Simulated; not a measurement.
# Charge state 0 of Cu_Al in AlN (F-43m), part 2 of 2

How does the lattice of AlN (F-43m) respond to Cu_Al at charge 0, and which states lie at the filling edge? The model is a cell of 54 host atoms with 1 Al taken out and 1 Cu put in.

Plane-wave PAW DFT, r2SCAN; relaxation and single points of a defect supercell.

So far: The starting structure; Relaxing the atoms, r2SCAN.

**2. Relaxing the atoms, r2SCAN (continued)**

Level of this step: plane-wave PAW DFT, r2SCAN; relaxation of all atoms of a defect supercell; PAW set soft_1.

Relaxation path:

```csv
step,energy less that of the first step (eV),largest force component (eV/Å)
1,0.0000,1.9654
2,-1.2155,1.0131
3,-1.5816,1.0847
4,-1.6971,0.2003
5,-1.6659,0.3380
6,-1.7130,0.0286
7,-1.7134,0.0134
8,-1.7134,0.0074
9,-1.7135,0.0077
10,-1.7137,0.0243
11,-1.5083,0.9193
12,-1.7138,0.0259
13,-1.6472,0.3998
14,-1.6994,0.2596
15,-1.7142,0.0226
16,-1.7145,0.0310
17,-1.7129,0.1073
18,-1.7148,0.0059
19,-1.7148,0.0049
```

Relaxation steps 5, 11, 13, 14, 17 were tried and not accepted.

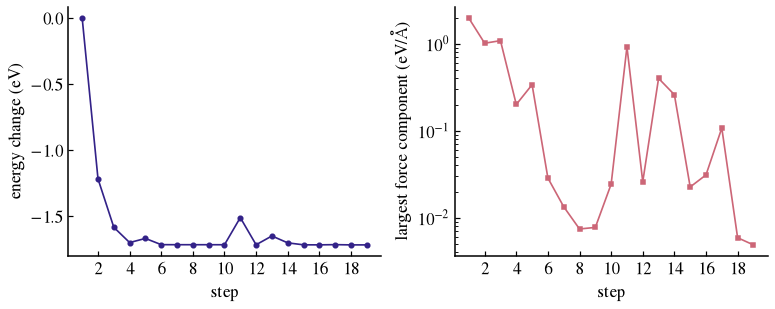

Energy and largest force along the relaxation.

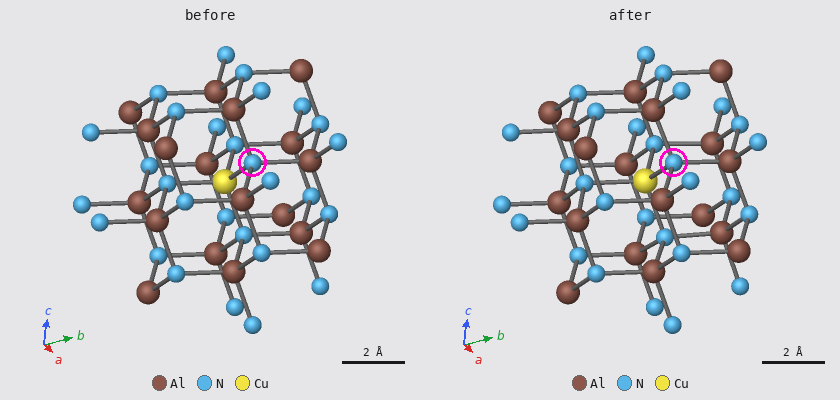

Before and after: the atoms that start within 5 Å of the centre. N36, which moves most, is ringed if it is among them.

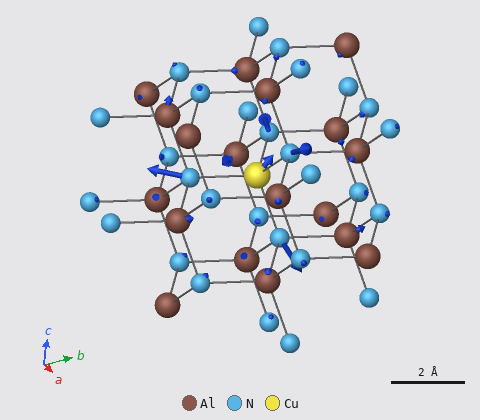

Displacements in the relaxation from the typed sites near the centre, exaggerated, the mean shift taken out; the longest in the cell stands for 0.11 Å.

The atoms that moved most (Å, from the sites as typed, ahead of the random displacement, the mean shift of all atoms taken out):

```csv
atom,dx,dy,dz,length
N36,0.037,0.075,0.075,0.112
N18,0.016,-0.076,-0.075,0.108
N30,-0.033,0.050,-0.063,0.087
N34,-0.033,-0.063,0.050,0.087
Al17,-0.027,-0.023,-0.023,0.042
Cu35,0.038,0.006,0.006,0.039
Al21,0.021,-0.009,0.009,0.024
Al25,0.021,0.009,-0.009,0.024
```

The largest force component ends at 0.0049 eV/Å, within the tolerance of 0.02 eV/Å. The energy fell by 1.71 eV, counted from the randomly displaced start.

Neighbours of Cu35 at the end:

```csv
atom,distance (Å)
N36,1.973
N18,1.975
N34,1.998
N30,1.998
Al23,3.054
Al31,3.054
Al13,3.066
Al5,3.066
Al53,3.096
Al21,3.102
Al25,3.102
Al47,3.105
Al51,3.105
```

**3. Levels and charges at this geometry**

Defect states can disperse in a cell of this size, so the energy is taken again at a 2×2×2 shifted mesh, on the relaxed structure. This run also reports how far each state near the gap is spread.

The sampling is now a 2×2×2 shifted mesh.

The input, q0.point/input.yaml:

```yaml
crystal:
  checkpoint: "../q0.relax_smeared.run"
  host: checkpoint
basis:
  ecutwfc: 500
  xc_grid: 2
hamiltonian:
  xc: r2scan
  pseudopotentials: { kind: paw, paw: { folder: soft_1 } }
kpoints:
  mp_grid: { grid: [2, 2, 2], shift: [0.5, 0.5, 0.5] }
scf:
  occupations: { method: fermi_dirac, width: 0.01 }
  max_iter: 60
output:
  forces: true
  eigenvalues: true
  charged_corrections:
    epsilon: 4.64
    static_epsilon: 8.51
    defect_position: [0.333333, 0.666667, 0.666667]
  eigenstates: { localisation: true }
  populations: true
  band_densities: [{ bands: [v1, v1] }, { bands: [c1, c1] }]
  write_density: true
  write_potential: true
  volumetric_format: npy
checkpoint:
  read: "../q0.relax_smeared.run"
  write: "../q0.point.run"
  compress: false
  write_wavefunctions: false
  write_every: 100000
```

Run with:

```
> dft run input.yaml --threads 4 --pin off --max-ram 7536MiB --backend cpu --events-out ev --progress --plain --runs-dir out
```

Numbers of over 12 decimals in the logs are rounded to 6 here.

What it wrote:

```text
[...]
crystal.checkpoint: the structure is that of <dir>, a `relax` run, at its step 19: its result, under r2scan at a charge of 0 e; 54 atoms read, 0 with a starting moment; crystal.structure_sha256 for this input is
[...]
Crystal: 54 atoms, lattice volume = 563.102 Å³
Basis set: ecut = 500 eV, 14331 PW (Γ), exchange–correlation on 144×144×144 points (8 copies of the dense FFT grid, shifted against one another)
Bands: 170, of which v1, the nominal top of the filled ones, is band 116 counted from 1 (115 counted from 0)
Symmetry: 1 space group operations
[...]
k-points: 4 of 8 (time reversal used)
[...]
Stability of the state it starts from, as read at its close in the unpolarized treatment: not read negative (Ritz values of 1 − χ₀K, real part plus size of imaginary part, from 1.2 to 1.3, by its mixing steps under no symmetry)
[...]
SCF iter  12: F=-31152.025337 eV  HF=-31152.025337 eV  |F-HF|=5.33e-8  |Δ(HF+E_count)|=   3.42e-8  Δρ=4.12e-6  dr2=8.57e-8  dr2_τ=3.32e-9  ethr=4.31e-11  ⟨swp⟩=18.2  Hψ=5325  notcnv=0
SCF 1 converged in 12 iterations: F = -31152.025337 eV  dr2 = 8.57e-8
[...]
SCF converged after 12 iterations
Free energy (F): -31152.025337 eV
[...]
Internal energy: -31152.016822 eV  (E = F + TS)
E sigma→0 (E₀):  -31152.021079 eV
Entropy (-TS):   -0.008514 eV (-0.158 meV/atom)
Fermi energy:    7.703621 eV
[...]
--- Forces (eV/Å), atoms counted from 1 ---
  atom   1  Al     0.04331300     0.03292416     0.03092413
  atom   2  N     -0.05432821    -0.03982553    -0.04003544
  [... 10 atoms left out ...]
  atom  13  Al     0.01579915    -0.07281658     0.04033767
  [... 4 atoms left out ...]
  atom  18  N      0.01614842     0.08449282     0.08348614
  [... 10 atoms left out ...]
  atom  29  Al     0.07081966     0.00409273     0.05386197
  atom  30  N      0.06978793     0.01920270     0.07329431
  atom  31  Al     0.09188957     0.06927065    -0.08030925
  [... 2 atoms left out ...]
  atom  34  N      0.06770795     0.07116460     0.02144349
  atom  35  Cu    -0.06397817    -0.08423322    -0.08542688
  atom  36  N     -0.09809917    -0.06748836    -0.06672650
  [... 10 atoms left out ...]
  atom  47  Al     0.01661287     0.03965202    -0.03489442
  [... 3 atoms left out ...]
  atom  51  Al     0.01899279    -0.03591493     0.04111388
  [... 3 atoms left out ...]
  max |Σ_I F_I| component: 1.10e-2 eV/Å
--- Band table (eV) ---
[...]
[... further k-points left out ...]
--- Löwdin populations: 54 sites ---
  site symbol       q [e]
     0     Al      1.8886
     1      N      6.0467
  [... 10 atoms left out ...]
    12     Al      1.9116
  [... 4 atoms left out ...]
    17      N      5.9908
  [... 10 atoms left out ...]
    28     Al      1.9001
    29      N      5.9827
    30     Al      1.9092
  [... 2 atoms left out ...]
    33      N      5.9827
    34     Cu     17.8066
    35      N      6.0644
  [... 10 atoms left out ...]
    46     Al      1.9080
  [... 3 atoms left out ...]
    50     Al      1.9081
  [... 3 atoms left out ...]
  spilling = 0.007787 (of n_electrons = 232.000000)
--- Band densities, each state counted as filled ---
  window                                       electrons  max residual (eV)  cut levels
  bands: [v1, v1]                               2.000000             2.2e-7           0
  bands: [c1, c1]                               2.000000             1.1e-5           0
```

Run time: 45 s. Hardware: 4 threads of Arm Neoverse V2, shared host; peak memory 2.6 GiB.

In the SCF lines HF is the Harris–Foulkes energy and dr2 the Hartree energy of the density residual, in eV; the loop may stop once dr2 is under the threshold and the program's other checks hold. Hψ counts applications of the Hamiltonian.

Under r2SCAN at a 2×2×2 shifted mesh the largest force component on this structure is 0.11 eV/Å, so it isn't at rest in these settings.

States next to the filling edge at the first k-point, on the run's own zero (eigenstates.tsv). The participation number counts the atoms that a state is spread over, of 54; bands count from 0.

```csv
spin,band,energy (eV),occupation,participation,largest share on,share
both,109,6.424,2.00,29.5,N24,0.06
both,110,6.608,2.00,19.7,Cu35,0.14
both,111,6.629,2.00,19.3,Cu35,0.16
both,112,6.668,2.00,27.8,N38,0.05
both,113,6.674,2.00,28.8,N36,0.06
both,114,7.597,2.00,4.5,Cu35,0.38
both,115,7.756,0.01,5.2,Cu35,0.33
both,116,7.787,0.00,5.4,Cu35,0.33
both,117,11.986,0.00,49.2,Al9,0.03
both,118,12.036,0.00,49.3,Al27,0.03
both,119,12.048,0.00,49.1,Al9,0.03
```

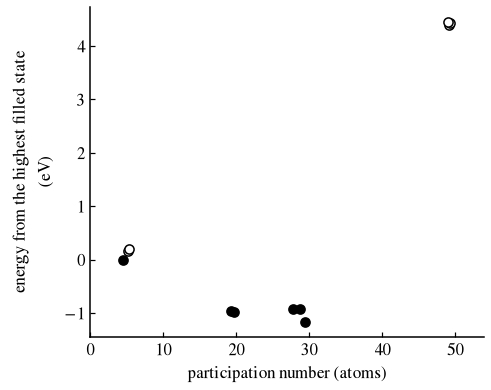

States next to the filling edge at the first k-point: energy against spread. Filled marks are occupied, open marks empty.

Valence electrons by atom (Löwdin), nearest atoms first, with the excess over far atoms of the same element, which can also hold differences between inequivalent host sites (the log counts sites from 0):

```csv
atom,distance from the centre (Å),electrons,excess
Cu35,0.04,17.807,-
N30,1.97,5.983,-0.061
N34,1.98,5.983,-0.061
N18,1.99,5.991,-0.052
N36,2.00,6.064,0.021
Al47,3.08,1.908,0.021
Al31,3.08,1.909,0.022
Al51,3.08,1.908,0.021
```

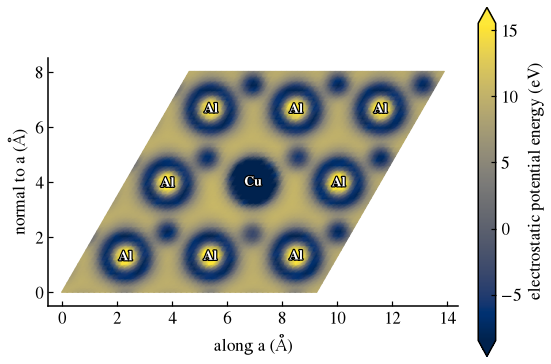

Electrostatic potential energy in the ac plane at fractional y = 0.667, through the centre, with atoms of Al and Cu within 0.45 Å of it. With pseudopotentials it is smooth inside the atoms' cores, unlike the true potential.

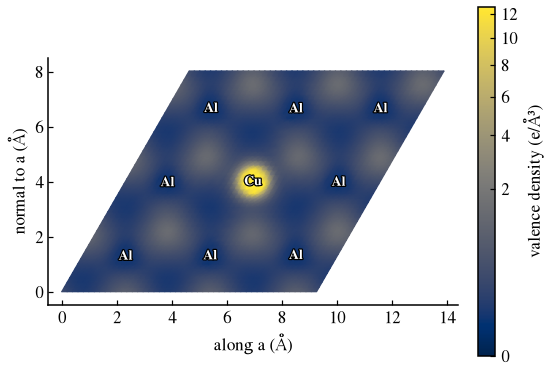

Valence density in the ac plane at fractional y = 0.667, through the centre, with atoms of Al and Cu within 0.45 Å of it. It is the smooth field of the valence electrons, not physical close to the nuclei. The colour scale is stretched toward low values.

**4. Results**

| Property | Result |
| --- | --- |
| charge | 0 |
| total moment | none, the run has no spin polarisation |
| energy over the lowest state of this charge, uncorrected | 0.36 eV |
| energy gained in the first finished relaxation of this state as set up | 1.71 eV, from the randomly displaced start |
| largest displacement from the ideal sites | 0.11 Å |
| neighbours of Cu35 | N 1.97, N 1.97, N 2.00, N 2.00, Al 3.05, Al 3.05, Al 3.07, Al 3.07, Al 3.10, Al 3.10, Al 3.10, Al 3.10, Al 3.10 Å |
| move of Cu35 off its site | 0.04 Å |
| states at the filling edge | filled in part |

**Reading.** At charge 0 the cell relaxes by 1.71 eV from its start (a figure that depends in part on that start) in its first finished relaxation; after the last one (r2SCAN) atoms stand up to 0.11 Å from the ideal sites. place-levels (r2SCAN) holds charge 0 at 2 μB (lowest) and 0 μB (0.36 eV over the lowest), and puts (+1/0) at 0.57 eV and (0/−1) at 1.61 eV above the valence top, with a gap of 3.92 eV. Another run of this charge, with another spin or start, lies 0.36 eV lower under r2SCAN at a 2×2×2 shifted mesh, so this is not the ground state. The energy fell by 1.715 eV from the randomly displaced start; against the sites as typed, N36 ends farthest off, by 0.11 Å, once the mean shift is taken out. Under r2SCAN at a 2×2×2 shifted mesh, some levels at the filling edge are filled in part, under a smearing of 0.01 eV. Fixed occupations did not converge here, and a width of 0.01 eV did. Keep in mind: r2SCAN makes the gap too small and tends to spread out bound carriers; force components of up to 0.11 eV/Å remain in a run at the final settings.

[Logs are printed without paths, hosts, clocks, repeated set-up lines and the standing remarks that a program may print on its own settings, such as how far it seeks lower states.]

[Hosts, paths, dates, database ids (printed as entryN), source tags and the programs' standing remarks are cut or masked in the printed files.]

[A defect's name tells the site on which it was built; relaxed atoms can leave that site.]

[For some hosts the program warned that the k-mesh of the response run may be too coarse for force constants and the static dielectric constant; such warnings are not shown here.]
